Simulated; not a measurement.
# Magnetic state of AsRu from several starts, part 2 of 2

Does AsRu prefer parallel or opposed moments?

Plane-wave spin-polarised DFT; first run at r²SCAN; each input names its own settings.

So far, largest site moment (μB): step 2 (start 1: ferro ++++) 0.275; step 3 (run 2 (antiferro ++−−)) 0.309.

## 4. Order 3, typed as antiferro +−+−

Level of this step: r²SCAN; plane-wave spin-polarised DFT, collinear, default PAW files, self-consistent single point.

The density is converged from the given moments; the state reached depends on that start.

The input, input.yaml:

```yaml
crystal:
  lattice:
    - [5.7315034, 0.0, 0.0]
    - [0.0, 3.34277818, 0.0]
    - [0.0, 0.0, 6.36869092]
  atoms:
    - { symbol: As, position: [0.69622015, 0.25, 0.06990481] }
    - { symbol: As, position: [0.30377985, 0.75, 0.93009519] }
    - { symbol: As, position: [0.19622015, 0.25, 0.43009519] }
    - { symbol: As, position: [0.80377985, 0.75, 0.56990481] }
    - { symbol: Ru, position: [0.49457089, 0.25, 0.70446356], spin: 1.5 }
    - { symbol: Ru, position: [0.50542911, 0.75, 0.29553644], spin: -1.5 }
    - { symbol: Ru, position: [0.99457089, 0.25, 0.79553644], spin: 1.5 }
    - { symbol: Ru, position: [0.00542911, 0.75, 0.20446356], spin: -1.5 }
magnetization:
  spin_polarized: true
kpoints:
  mp_grid: { grid: [8, 12, 6] }
hamiltonian:
  xc: r2scan
scf:
  occupations: { method: fermi_dirac, width: 0.05 }
  lower_state_search: "off"
checkpoint:
  write: ground.run
  compress: false
  write_wavefunctions: false
  write_every: 100000
```

The run is started by

```console
$ dft run input.yaml --threads 4 --pin off --max-ram 8192MiB --backend cpu --events-out ev --progress --plain --runs-dir out
```

Numbers of over 12 decimals in the logs are rounded to 6 here.

Log:

```text
[...]
Crystal: 8 atoms, lattice volume = 122.019 Å³
Basis set: ecut = 500 eV, 3075 PW (Γ), exchange–correlation on 180×100×192 points (64 copies of the dense FFT grid, shifted against one another)
Bands: 78, of which v1, the nominal top of the filled ones, is band 62 counted from 1 (61 counted from 0)
Symmetry: 4 space group operations
[...]
Per-site moments (μB) at R_I (Å): [(-0.010435, 1.008509), (0.010435, 1.008509), (-0.010435, 1.008509), (0.010435, 1.008509), (0.319763, 1.008509), (-0.319763, 1.008509), (0.319763, 1.008509), (-0.319763, 1.008509)]
Free energy (F): -43023.601481 eV
[...]
Internal energy: -43023.588393 eV  (E = F + TS)
E sigma→0 (E₀):  -43023.594937 eV
Entropy (-TS):   -0.013089 eV (-1.636 meV/atom)
Fermi energy:    18.211634 eV
[...]
[key lines of the parts left out:]
SCF converged after 18 iterations
Magnetization: -0.0000 μB (62.0000 up, 62.0000 down)
```

Wall time 4.2 min (4 threads of Arm Neoverse V2, shared host); peak memory 2.4 GiB; 17 min of CPU time.

Site moment by atom:

```csv
atom,site moment (μB)
As1,-0.010
As2,0.010
As3,-0.010
As4,0.010
Ru5,0.320
Ru6,-0.320
Ru7,0.320
Ru8,-0.320
```

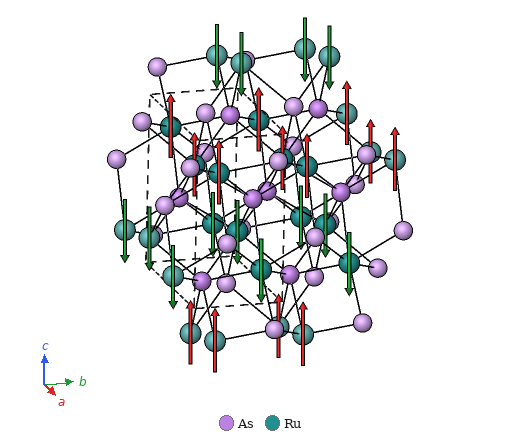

Site moment as arrows, the longest 0.320 μB. Up and down stand for the sign. Arrows give size and sign along the axis of quantisation, drawn up and down the page. The two directions have two colours. 1×2×1 cells are drawn. Some periodic images of atoms are drawn too.

The run ends antiferromagnetic, with moments up to 0.320 μB, 5.60 meV an atom below the first run in free energy.

## 5. Start 4: antiferro q=(1/2,0,0) +−+−−+−+

Wavevectors q are in fractions of the reciprocal vectors of the first cell as typed.

This order needs a doubled cell of 16 atoms.

The input, input.yaml:

```yaml
crystal:
  lattice:
    - [11.4630068, 0.0, 0.0]
    - [0.0, 3.34277818, 0.0]
    - [0.0, 0.0, 6.36869092]
  atoms:
    - { symbol: As, position: [0.348110075, 0.25, 0.06990481] }
    - { symbol: As, position: [0.848110075, 0.25, 0.06990481] }
    - { symbol: As, position: [0.151889925, 0.75, 0.93009519] }
    - { symbol: As, position: [0.651889925, 0.75, 0.93009519] }
    - { symbol: As, position: [0.098110075, 0.25, 0.43009519] }
    - { symbol: As, position: [0.598110075, 0.25, 0.43009519] }
    - { symbol: As, position: [0.401889925, 0.75, 0.56990481] }
    - { symbol: As, position: [0.901889925, 0.75, 0.56990481] }
    - { symbol: Ru, position: [0.247285445, 0.25, 0.70446356], spin: 1.5 }
    - { symbol: Ru, position: [0.747285445, 0.25, 0.70446356], spin: -1.5 }
    - { symbol: Ru, position: [0.252714555, 0.75, 0.29553644], spin: 1.5 }
    - { symbol: Ru, position: [0.752714555, 0.75, 0.29553644], spin: -1.5 }
    - { symbol: Ru, position: [0.497285445, 0.25, 0.79553644], spin: -1.5 }
    - { symbol: Ru, position: [0.997285445, 0.25, 0.79553644], spin: 1.5 }
    - { symbol: Ru, position: [0.002714555, 0.75, 0.20446356], spin: -1.5 }
    - { symbol: Ru, position: [0.502714555, 0.75, 0.20446356], spin: 1.5 }
magnetization:
  spin_polarized: true
kpoints:
  mp_grid: { grid: [4, 12, 6] }
hamiltonian:
  xc: r2scan
scf:
  occupations: { method: fermi_dirac, width: 0.05 }
  lower_state_search: "off"
checkpoint:
  write: ground.run
  compress: false
  write_wavefunctions: false
  write_every: 100000
```

Log:

```text
[...]
Crystal: 16 atoms, lattice volume = 244.037 Å³
Basis set: ecut = 500 eV, 6159 PW (Γ), exchange–correlation on 360×100×192 points (64 copies of the dense FFT grid, shifted against one another)
Bands: 156, of which v1, the nominal top of the filled ones, is band 124 counted from 1 (123 counted from 0)
Symmetry: 4 space group operations
[...]
k-points: 98 of 288
[...]
Free energy (F): -86047.148591 eV
[...]
Internal energy: -86047.111630 eV  (E = F + TS)
E sigma→0 (E₀):  -86047.130111 eV
Entropy (-TS):   -0.036961 eV (-2.310 meV/atom)
Fermi energy:    18.249394 eV
[...]
[key lines of the parts left out:]
SCF converged after 19 iterations
Magnetization: 0.0000 μB (124.0000 up, 124.0000 down)
```

It took 3.5 min on 4 threads; peak memory 5.3 GiB; 14 min of CPU time.

The run ends antiferromagnetic, with moments up to 0.319 μB, 2.20 meV an atom below the first run in free energy.

## 6. Energies of the orders

Lowest of the starts tried; no proof of the ground state. Ranking, by row:

```csv
typed order,final state,order kept,energy over the lowest (meV an atom),energy (meV a magnetic atom),largest moment (μB),net moment (μB a cell),atoms
antiferro +-+-,antiferromagnetic,yes,0,0,0.32,0,8
"antiferro q=(1/2,0,0) +-+--+-+",antiferromagnetic,yes,3.398,6.796,0.319,0,16
antiferro ++--,antiferromagnetic,yes,4.373,8.747,0.309,0,8
ferro ++++,ferromagnetic,yes,5.599,11.2,0.275,1.195,8
```

## 7. Results

```yaml
lowest_state_found: antiferromagnetic (typed antiferro +−+−)
largest_site_moment_in_that_state: 0.320 μB
net_moment_a_cell_in_that_state: 0 μB
next_state: antiferromagnetic, 6.80 meV a magnetic atom higher
```

In words: Of the runs that finished, the antiferromagnetic state from the start «antiferro +−+−» lies lowest, with moments up to 0.320 μB, 6.8 meV a magnetic atom below the next, another antiferromagnetic state. The moment on Ru5 and its copies runs from 0.27 to 0.320 μB over the orders, a modest change.

Caveats: Only free energies at a smearing of 0.05 eV are compared; with states at the Fermi level the differences shift at zero width. Only 4 distinct collinear end states were compared; further patterns, canted and longer-period orders are not in the ranking. The cell is a computed entry of a database, at its computed volume; whether it is the phase that this substance takes at low temperature was not checked, so the results belong to this structure alone. The self-consistent state leaves out spin–orbit coupling, though moments sit on 4d or 5d atoms. The program's own search for lower states was off in the run that this rests on.

[Logs and program files are shortened in this print: banners, set-up blocks, solver, clock and traceback lines can be left out without a mark of their own.]

[Logs are printed without paths, hosts, clocks, repeated set-up lines and the standing remarks that a program may print on its own settings, such as how far it seeks lower states.]

[Hosts, paths, dates, database ids (printed as entryN), source tags and the programs' standing remarks are cut or masked in the printed files.]

[Where a cell is said to come from a database of computed structures, the database is the Materials Project.]
